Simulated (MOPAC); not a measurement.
# C4H8O (isobutyraldehyde): PM6

Wanted: a geometry optimisation of C4H8O (isobutyraldehyde). 

The results are computed with MOPAC 23.2.5.

1 further run of the same task is left out (set aside as unsound or not needed).

**Experimental background.**

CRC Handbook of Chemistry and Physics quotes, for the gas at 298.15 K: heat of formation -51.6 kcal/mol.

How close the calculation comes is told below.

## (1) The structure to begin with

C4H8O: 13 atoms, total charge 0, spin state singlet. As SMILES, `CC(C)C=O`. All atoms were displaced at random from a relaxed shape. The run starts from this shape.

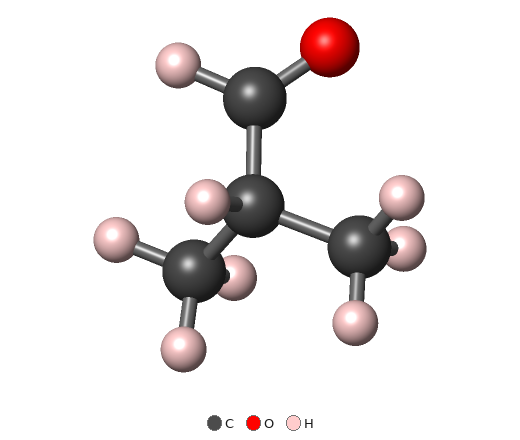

The structure, seen from a chosen angle (carbon dark grey, oxygen red, hydrogen pink).

## (2) A structure relaxation at PM6

Contents of input.mop:

```
GNORM=0.05 BONDS DISP GRADIENTS CYCLES=300 PM6 AUX(PRECISION=9) THREADS=1
job C4H8O

C     -1.369448    -0.051823     0.173179
C      0.117798    -0.297537     0.217199
C      0.747178    -0.317034    -1.169616
C      0.758710     0.711673     1.111701
O      1.661286     1.452481     0.818955
H     -1.889376    -0.849414    -0.387685
H     -1.820284    -0.023734     1.196089
H     -1.595379     0.880978    -0.318975
H      0.285618    -1.272556     0.739028
H      0.614411     0.627574    -1.657460
H      1.848266    -0.499942    -1.117681
H      0.313456    -1.106679    -1.771891
H      0.319728     0.771893     2.138150
```

Launch:

```bash
$ mopac input.mop
```

input.out:

```text
MOPAC v23.2.5
PM6 CALCULATION RESULTS

 *  PM6        - The PM6 Hamiltonian to be used
 *  THREADS=1  - MULTI-THREADING NOT USED
 *  CYCLES=    - DO A MAXIMUM OF 300 STEPS
 *  GNORM      - EXIT WHEN GRADIENT NORM DROPS BELOW 0.050
 *  AUX        - OUTPUT AUXILIARY INFORMATION
 *  GRADIENTS  - ALL GRADIENTS TO BE PRINTED
 *  DISP       - PRINT DISPERSION AND HYDROGEN BOND ENERGIES
 *  BONDS      - FINAL BOND-ORDER MATRIX TO BE PRINTED
GNORM=0.05 BONDS DISP GRADIENTS CYCLES=300 PM6 AUX(PRECISION=9) THREADS=1
 job C4H8O

   ATOM   CHEMICAL          X               Y               Z
  NUMBER   SYMBOL      (ANGSTROMS)     (ANGSTROMS)     (ANGSTROMS)

     1       C         -1.36944800  *  -0.05182300  *   0.17317900  *
     2       C          0.11779800  *  -0.29753700  *   0.21719900  *
     3       C          0.74717800  *  -0.31703400  *  -1.16961600  *
     4       C          0.75871000  *   0.71167300  *   1.11170100  *
     5       O          1.66128600  *   1.45248100  *   0.81895500  *
     6       H         -1.88937600  *  -0.84941400  *  -0.38768500  *
     7       H         -1.82028400  *  -0.02373400  *   1.19608900  *
     8       H         -1.59537900  *   0.88097800  *  -0.31897500  *
     9       H          0.28561800  *  -1.27255600  *   0.73902800  *
    10       H          0.61441100  *   0.62757400  *  -1.65746000  *
    11       H          1.84826600  *  -0.49994200  *  -1.11768100  *
    12       H          0.31345600  *  -1.10667900  *  -1.77189100  *
    13       H          0.31972800  *   0.77189300  *   2.13815000  *

          CARTESIAN COORDINATES

    NO.       ATOM           X           Y           Z

     1         C         -1.3694     -0.0518      0.1732
     2         C          0.1178     -0.2975      0.2172
     3         C          0.7472     -0.3170     -1.1696
     4         C          0.7587      0.7117      1.1117
     5         O          1.6613      1.4525      0.8190
     6         H         -1.8894     -0.8494     -0.3877
     7         H         -1.8203     -0.0237      1.1961
     8         H         -1.5954      0.8810     -0.3190
     9         H          0.2856     -1.2726      0.7390
    10         H          0.6144      0.6276     -1.6575
    11         H          1.8483     -0.4999     -1.1177
    12         H          0.3135     -1.1067     -1.7719
    13         H          0.3197      0.7719      2.1381

           Empirical Formula: C4 H8 O  =    13 atoms

      MOLECULAR POINT GROUP   :   C1

      RHF CALCULATION, NO. OF DOUBLY OCCUPIED LEVELS = 15

          Geometry optimization using EF

          DIAGONAL MATRIX USED AS START HESSIAN

 CYCLE:     1 TIME:   0.008 TIME LEFT:  2.00D  GRAD.:    59.126 HEAT: -44.61341
 CYCLE:     2 TIME:   0.000 TIME LEFT:  2.00D  GRAD.:    27.441 HEAT: -45.88844
 CYCLE:     3 TIME:   0.008 TIME LEFT:  2.00D  GRAD.:    29.893 HEAT: -46.13090
 CYCLE:     4 TIME:   0.000 TIME LEFT:  2.00D  GRAD.:    34.157 HEAT: -46.15889
 CYCLE:     5 TIME:   0.008 TIME LEFT:  2.00D  GRAD.:    26.497 HEAT: -46.20022
 CYCLE:     6 TIME:   0.000 TIME LEFT:  2.00D  GRAD.:    25.732 HEAT: -46.20720
 CYCLE:     7 TIME:   0.000 TIME LEFT:  2.00D  GRAD.:    19.604 HEAT: -46.30281
 CYCLE:     8 TIME:   0.008 TIME LEFT:  2.00D  GRAD.:    11.893 HEAT: -46.41953
 CYCLE:     9 TIME:   0.000 TIME LEFT:  2.00D  GRAD.:     4.659 HEAT: -46.46695
 CYCLE:    10 TIME:   0.008 TIME LEFT:  2.00D  GRAD.:     2.943 HEAT: -46.47653
[... 147 lines of further cycles ...]
 CYCLE:   158 TIME:   0.008 TIME LEFT:  2.00D  GRAD.:     0.368 HEAT: -47.59125
 CYCLE:   159 TIME:   0.000 TIME LEFT:  2.00D  GRAD.:     1.353 HEAT: -47.59090
 CYCLE:   160 TIME:   0.000 TIME LEFT:  2.00D  GRAD.:     0.479 HEAT: -47.59179
 CYCLE:   161 TIME:   0.008 TIME LEFT:  2.00D  GRAD.:     0.424 HEAT: -47.59199
 CYCLE:   162 TIME:   0.000 TIME LEFT:  2.00D  GRAD.:     0.330 HEAT: -47.59210
 CYCLE:   163 TIME:   0.000 TIME LEFT:  2.00D  GRAD.:     0.536 HEAT: -47.59241
 CYCLE:   164 TIME:   0.008 TIME LEFT:  2.00D  GRAD.:     0.470 HEAT: -47.59261
 CYCLE:   165 TIME:   0.000 TIME LEFT:  2.00D  GRAD.:     0.250 HEAT: -47.59285
 CYCLE:   166 TIME:   0.000 TIME LEFT:  2.00D  GRAD.:     0.196 HEAT: -47.59302
 CYCLE:   167 TIME:   0.000 TIME LEFT:  2.00D  GRAD.:     0.045 HEAT: -47.59308

     GRADIENT =  0.04512 IS LESS THAN CUTOFF =  0.05000

 -------------------------------------------------------------------------------
 GNORM=0.05 BONDS DISP GRADIENTS CYCLES=300 PM6 AUX(PRECISION=9) THREADS=1
 job C4H8O

     GEOMETRY OPTIMISED USING EIGENVECTOR FOLLOWING (EF).
     SCF FIELD WAS ACHIEVED

                              PM6 CALCULATION

          FINAL HEAT OF FORMATION =        -47.59308 KCAL/MOL =    -199.12945 KJ/MOL

          TOTAL ENERGY            =     -20530.17331 KCAL/MOL = ELECTRONIC ENERGY + CORE-CORE REPULSION
          ENERGY OF ATOMS         =      20482.58023 KCAL/MOL
                              SUM =        -47.59308 KCAL/MOL
          DISPERSION ENERGY       =          0.00000 KCAL/MOL
                              SUM =        -47.59308 KCAL/MOL = FINAL HEAT OF FORMATION

          TOTAL ENERGY            =       -890.27258 EV
          ELECTRONIC ENERGY       =      -3245.33883 EV
          CORE-CORE REPULSION     =       2355.06625 EV
          COSMO AREA              =        119.68 SQUARE ANGSTROMS
          COSMO VOLUME            =        107.41 CUBIC ANGSTROMS

          GRADIENT NORM           =          0.04512          =       0.01251 PER ATOM
          IONIZATION POTENTIAL    =          9.914895 EV
          HOMO LUMO ENERGIES (EV) =         -9.915  0.419
          NO. OF FILLED LEVELS    =         15
          MOLECULAR WEIGHT        =         72.1066         POINT GROUP:  Cs

          MOLECULAR DIMENSIONS (Angstroms)

            Atom       Atom       Distance
            H    11    H     7     4.34365
            H    12    O     5     4.13136
            H     9    H    13     2.84704

          SCF CALCULATIONS        =        208

          WALL-CLOCK TIME         =      0.516 SECONDS
          COMPUTATION TIME        =      0.512 SECONDS

       FINAL  POINT  AND  DERIVATIVES

   PARAMETER     ATOM    TYPE            VALUE        GRADIENT
      1          1  C    CARTESIAN X    -1.297637      0.006096  KCAL/ANGSTROM
      2          1  C    CARTESIAN Y    -0.224072      0.002120  KCAL/ANGSTROM
      3          1  C    CARTESIAN Z     0.343893      0.004010  KCAL/ANGSTROM
      4          2  C    CARTESIAN X     0.213786      0.004714  KCAL/ANGSTROM
      5          2  C    CARTESIAN Y    -0.221225      0.005903  KCAL/ANGSTROM
      6          2  C    CARTESIAN Z     0.116016     -0.001977  KCAL/ANGSTROM
      7          3  C    CARTESIAN X     0.573743     -0.002425  KCAL/ANGSTROM
      8          3  C    CARTESIAN Y    -0.198290     -0.004491  KCAL/ANGSTROM
      9          3  C    CARTESIAN Z    -1.369316     -0.008704  KCAL/ANGSTROM
     10          4  C    CARTESIAN X     0.815201     -0.004674  KCAL/ANGSTROM
     11          4  C    CARTESIAN Y     1.010602     -0.002628  KCAL/ANGSTROM
     12          4  C    CARTESIAN Z     0.791941      0.008450  KCAL/ANGSTROM
     13          5  O    CARTESIAN X     1.627854      0.000353  KCAL/ANGSTROM
     14          5  O    CARTESIAN Y     0.919982     -0.001236  KCAL/ANGSTROM
     15          5  O    CARTESIAN Z     1.683599      0.003535  KCAL/ANGSTROM
     16          6  H    CARTESIAN X    -1.757558     -0.002925  KCAL/ANGSTROM
     17          6  H    CARTESIAN Y    -1.115739      0.000977  KCAL/ANGSTROM
     18          6  H    CARTESIAN Z    -0.100547     -0.002394  KCAL/ANGSTROM
     19          7  H    CARTESIAN X    -1.543280     -0.001035  KCAL/ANGSTROM
     20          7  H    CARTESIAN Y    -0.234295      0.000804  KCAL/ANGSTROM
     21          7  H    CARTESIAN Z     1.413089     -0.005302  KCAL/ANGSTROM
     22          8  H    CARTESIAN X    -1.787444      0.001784  KCAL/ANGSTROM
     23          8  H    CARTESIAN Y     0.647225     -0.004295  KCAL/ANGSTROM
     24          8  H    CARTESIAN Z    -0.105372     -0.000643  KCAL/ANGSTROM
     25          9  H    CARTESIAN X     0.655642     -0.003949  KCAL/ANGSTROM
     26          9  H    CARTESIAN Y    -1.138176      0.000663  KCAL/ANGSTROM
     27          9  H    CARTESIAN Z     0.584965     -0.002633  KCAL/ANGSTROM
     28         10  H    CARTESIAN X     0.158015      0.012205  KCAL/ANGSTROM
     29         10  H    CARTESIAN Y     0.675045     -0.004597  KCAL/ANGSTROM
     30         10  H    CARTESIAN Z    -1.884428      0.007539  KCAL/ANGSTROM
     31         11  H    CARTESIAN X     1.660417     -0.026747  KCAL/ANGSTROM
     32         11  H    CARTESIAN Y    -0.192145     -0.006092  KCAL/ANGSTROM
     33         11  H    CARTESIAN Z    -1.519800      0.000340  KCAL/ANGSTROM
     34         12  H    CARTESIAN X     0.183354      0.015279  KCAL/ANGSTROM
     35         12  H    CARTESIAN Y    -1.087988      0.018466  KCAL/ANGSTROM
     36         12  H    CARTESIAN Z    -1.879285      0.002169  KCAL/ANGSTROM
     37         13  H    CARTESIAN X     0.464942      0.001324  KCAL/ANGSTROM
     38         13  H    CARTESIAN Y     1.985127     -0.005594  KCAL/ANGSTROM
     39         13  H    CARTESIAN Z     0.419210     -0.004390  KCAL/ANGSTROM

   ATOM   CHEMICAL          X               Y               Z
  NUMBER   SYMBOL      (ANGSTROMS)     (ANGSTROMS)     (ANGSTROMS)

     1       C         -1.29763741  *  -0.22407249  *   0.34389340  *
     2       C          0.21378597  *  -0.22122465  *   0.11601604  *
     3       C          0.57374297  *  -0.19829023  *  -1.36931605  *
     4       C          0.81520052  *   1.01060187  *   0.79194072  *
     5       O          1.62785402  *   0.91998221  *   1.68359918  *
     6       H         -1.75755823  *  -1.11573854  *  -0.10054733  *
     7       H         -1.54327972  *  -0.23429483  *   1.41308863  *
     8       H         -1.78744424  *   0.64722508  *  -0.10537206  *
     9       H          0.65564173  *  -1.13817562  *   0.58496478  *
    10       H          0.15801461  *   0.67504495  *  -1.88442778  *
    11       H          1.66041697  *  -0.19214460  *  -1.51980038  *
    12       H          0.18335432  *  -1.08798750  *  -1.87928545  *
    13       H          0.46494212  *   1.98512709  *   0.41921002  *

                             CARTESIAN COORDINATES

   1    C       -1.297637415    -0.224072489     0.343893395
   2    C        0.213785968    -0.221224653     0.116016038
   3    C        0.573742967    -0.198290227    -1.369316053
   4    C        0.815200517     1.010601875     0.791940720
   5    O        1.627854019     0.919982210     1.683599179
   6    H       -1.757558230    -1.115738540    -0.100547333
   7    H       -1.543279721    -0.234294826     1.413088629
   8    H       -1.787444237     0.647225076    -0.105372063
   9    H        0.655641732    -1.138175621     0.584964776
  10    H        0.158014610     0.675044952    -1.884427781
  11    H        1.660416968    -0.192144604    -1.519800385
  12    H        0.183354316    -1.087987505    -1.879285453
  13    H        0.464942122     1.985127093     0.419210023

           Empirical Formula: C4 H8 O  =    13 atoms

      MOLECULAR POINT GROUP   :   Cs

                  EIGENVALUES
 -31.76366 -28.76296 -24.68835 -22.98692 -20.22393 -16.28782 -16.06877 -15.23276
 -14.80694 -13.90237 -13.55591 -13.08244 -12.55111 -12.18081  -9.91490   0.41890
   3.20714   3.73160   3.89542   4.61505   4.91557   5.35202   5.45160   5.47170
   5.51957   5.87829   6.36896   6.48471

              NET ATOMIC CHARGES AND DIPOLE CONTRIBUTIONS

  ATOM NO.   TYPE          CHARGE      No. of ELECS.   s-Pop       p-Pop
    1          C          -0.473525        4.4735     1.08415     3.38937
    2          C          -0.154587        4.1546     1.09906     3.05553
    3          C          -0.473594        4.4736     1.08415     3.38945
    4          C           0.372906        3.6271     1.14770     2.47939
    5          O          -0.461741        6.4617     1.85184     4.60990
    6          H           0.160327        0.8397     0.83967
    7          H           0.156491        0.8435     0.84351
    8          H           0.152675        0.8473     0.84732
    9          H           0.157395        0.8426     0.84260
   10          H           0.152671        0.8473     0.84733
   11          H           0.156433        0.8436     0.84357
   12          H           0.160334        0.8397     0.83967
   13          H           0.094215        0.9058     0.90578
 DIPOLE           X         Y         Z       TOTAL
 POINT-CHG.    -2.276    -0.115    -2.501     3.383
 HYBRID         0.033    -0.047     0.036     0.067
 SUM           -2.244    -0.162    -2.465     3.337

          ATOMIC ORBITAL ELECTRON POPULATIONS

     Atom    s        px        py        pz
    1  C   1.08415   1.03184   1.18336   1.17417
    2  C   1.09906   0.98487   1.08149   0.98916
    3  C   1.08415   1.16869   1.18338   1.03738
    4  C   1.14770   0.73483   0.98775   0.75681
    5  O   1.85184   1.35489   1.90806   1.34696
    6  H   0.83967
    7  H   0.84351
    8  H   0.84732
    9  H   0.84260
   10  H   0.84733
   11  H   0.84357
   12  H   0.83967
   13  H   0.90578

          BONDING CONTRIBUTION OF EACH M.O.

  1.4091  1.8696  2.0230  1.5265  1.7943  1.6084  1.6387  1.8999  1.5612  1.8431
  1.8387  1.5903  1.9601  1.9579  0.9096 -1.7424 -2.1018 -1.9437 -2.0216 -2.0039
 -1.9270 -1.9696 -1.9600 -1.9663 -1.9668 -1.9828 -1.9258 -1.9188

            (VALENCIES)   BOND ORDERS

     1  C     (3.924)     2  C 0.994     8  H 0.970     7  H 0.968     6  H 0.966     5  O 0.010

     2  C     (3.968)     1  C 0.994     3  C 0.994     9  H 0.961     4  C 0.937     5  O 0.064    13  H 0.017

     3  C     (3.924)     2  C 0.994    10  H 0.970    11  H 0.968    12  H 0.966     5  O 0.010

     4  C     (3.785)     5  O 1.886     2  C 0.937    13  H 0.933

     5  O     (2.010)     4  C 1.886     2  C 0.064    13  H 0.036     1  C 0.010     3  C 0.010

     6  H     (0.974)     1  C 0.966

     7  H     (0.976)     1  C 0.968

     8  H     (0.977)     1  C 0.970

     9  H     (0.975)     2  C 0.961

    10  H     (0.977)     3  C 0.970

    11  H     (0.976)     3  C 0.968

    12  H     (0.974)     3  C 0.966

    13  H     (0.991)     4  C 0.933     5  O 0.036     2  C 0.017

 *                    *
 * JOB ENDED NORMALLY *
 *                    *

 TOTAL JOB TIME:             0.52 SECONDS

 == MOPAC DONE ==
```

It took 0.55 s on 1 thread of Arm Neoverse N1, shared host.

Step by step:

| step | energy from the first frame kept (eV) | largest force (eV/Å) |
| --- | --- | --- |
| 0 | 0.0000 | 1.4144 |
| 7 | -0.0783 | 0.2923 |
| 14 | -0.0820 | 0.0329 |
| 21 | -0.0829 | 0.0302 |
| 28 | -0.0849 | 0.1419 |
| 35 | -0.0878 | 0.0266 |
| 42 | -0.0895 | 0.2136 |
| 49 | -0.0950 | 0.0582 |
| 56 | -0.0985 | 0.0576 |
| 63 | -0.0992 | 0.0850 |
| 70 | -0.0995 | 0.0567 |
| 77 | -0.1005 | 0.0678 |
| 84 | -0.1008 | 0.0622 |
| 91 | -0.1012 | 0.0280 |
| 98 | -0.1035 | 0.1341 |
| 105 | -0.1081 | 0.0739 |
| 112 | -0.1124 | 0.2235 |
| 119 | -0.1174 | 0.0789 |
| 126 | -0.1210 | 0.3036 |
| 133 | -0.1248 | 0.1236 |
| 140 | -0.1275 | 0.0716 |
| 147 | -0.1287 | 0.0644 |
| 154 | -0.1291 | 0.0249 |
| 161 | -0.1292 | 0.0081 |
| 166 | -0.1292 | 0.0012 |

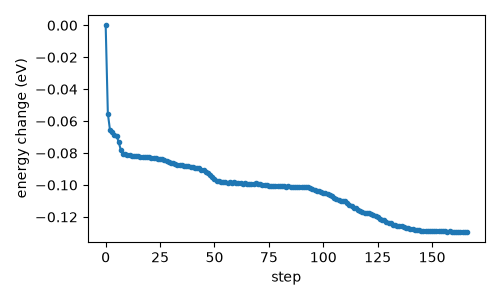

Energy along the run.

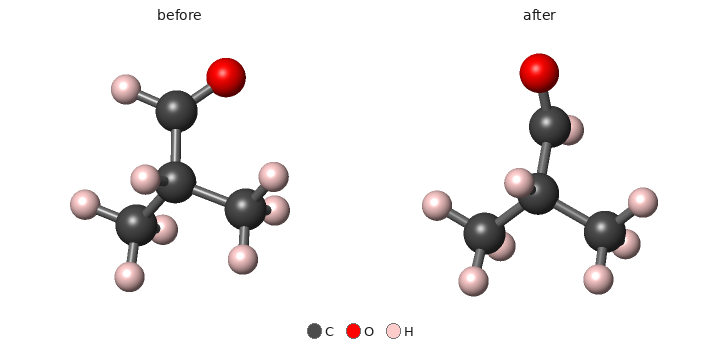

Before and after, at one scale.

After the run. Bond lengths: C1–C2 1.529 Å, C2–C3 1.528 Å, C2–C4 1.528 Å, C4–O5 1.210 Å, C1–H6 1.097 Å, C1–H7 1.097 Å, C1–H8 1.096 Å, C2–H9 1.121 Å, C3–H10 1.096 Å, C3–H11 1.097 Å, C3–H12 1.097 Å, C4–H13 1.101 Å. Some angles: C1–C2–C3 112.2°, C1–C2–C4 108.9°, C3–C2–C4 109.0°, C2–C4–O5 122.0°, C1–C2–H9 109.0°, C3–C2–H9 109.0°, C4–C2–H9 108.6°, C2–C1–H6 110.8°, C2–C1–H7 111.5°, C2–C1–H8 112.3°.

## (3) Summary of results

Level: PM6.

| quantity | value |
| --- | --- |
| total energy at the end | -32.71691 Eh |
| dipole moment | 3.34 D |
| HOMO energy | -9.91 eV |
| LUMO energy | 0.42 eV |
| HOMO–LUMO gap | 10.33 eV |
| heat of formation | -47.6 kcal/mol |

What this shows: At the final geometry: Bond lengths: C1–C2 1.529 Å, C2–C3 1.528 Å, C2–C4 1.528 Å, C4–O5 1.210 Å, C1–H6 1.097 Å, C1–H7 1.097 Å, C1–H8 1.096 Å, C2–H9 1.121 Å, C3–H10 1.096 Å, C3–H11 1.097 Å, C3–H12 1.097 Å, C4–H13 1.101 Å. Some angles: C1–C2–C3 112.2°, C1–C2–C4 108.9°, C3–C2–C4 109.0°, C2–C4–O5 122.0°, C1–C2–H9 109.0°, C3–C2–H9 109.0°, C4–C2–H9 108.6°, C2–C1–H6 110.8°, C2–C1–H7 111.5°, C2–C1–H8 112.3°. The optimisation took 166 steps and changed the energy by -0.129 eV. The measured heat of formation at 298 K is -51.6 kcal/mol (CRC Handbook of Chemistry and Physics); the method is off by +4.0 kcal/mol.
